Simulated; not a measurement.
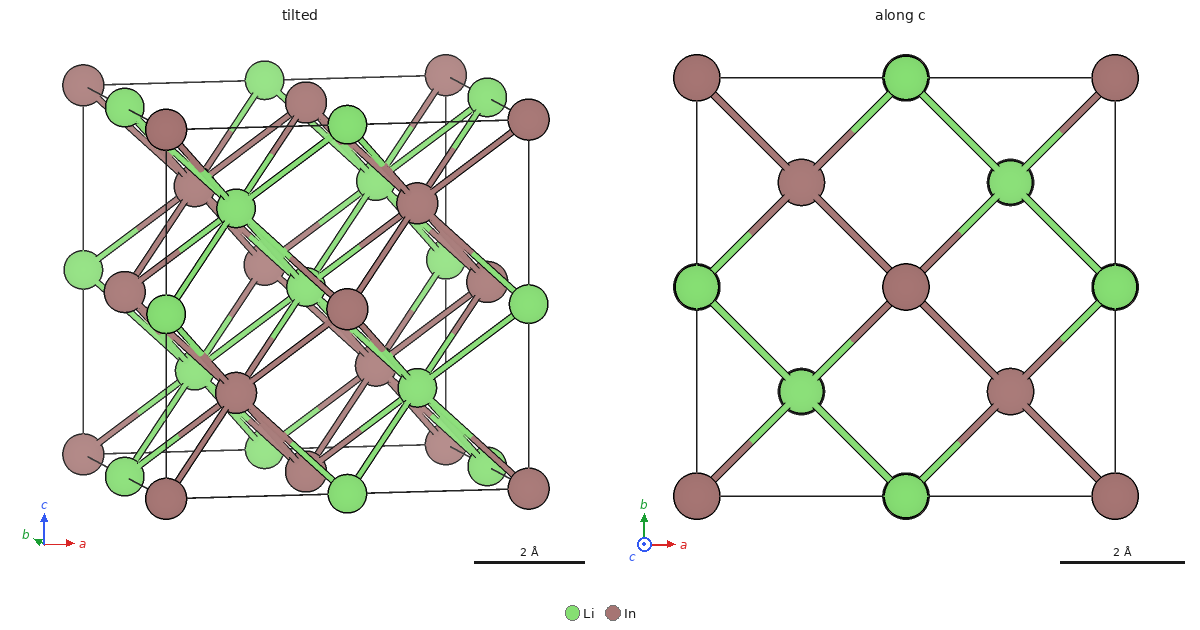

A ball-and-stick rendering, viewed slightly off an axis and along the c axis. The lines enclose the conventional unit cell; boundary atoms appear with their images. Cell: a = 6.786 Å, b = 6.786 Å, c = 6.786 Å, α = 90.00°, β = 90.00°, γ = 90.00°.

In words:

- It has the composition LiIn.
- Space group Fd-3m (No. 227), lattice face-centred cubic.
- One cell contains 8 Li, 8 In, 16 atoms in all.
- Li is linked to four Li and four In in a cubic arrangement (about 2.9 Å to Li, 2.9 Å to In). Each In atom has four Li and four In in a cubic arrangement (about 2.9 Å to Li, 2.9 Å to In) around it.
- The bonds build a three-dimensional framework.

The structure comes from a structure as deposited in the Crystallography Open Database. Earlier steps of the study may have refined or changed the cell and positions. An electronic-structure calculation with the program was run on it.

At this level of theory the cell isn't at rest (compressed, at 4 GPa), so its distances can differ from those at equilibrium, the more so the softer the solid.

Time and hardware: the PBE+U single point behind this (4 atoms in its input) took 3 s of wall time on one thread (processor not recorded). Launch command: `dft run input.yaml --threads 1 --pin off --max-ram 1331MiB --backend cpu --events-out ev --progress --plain --runs-dir out`. The program was a development build.
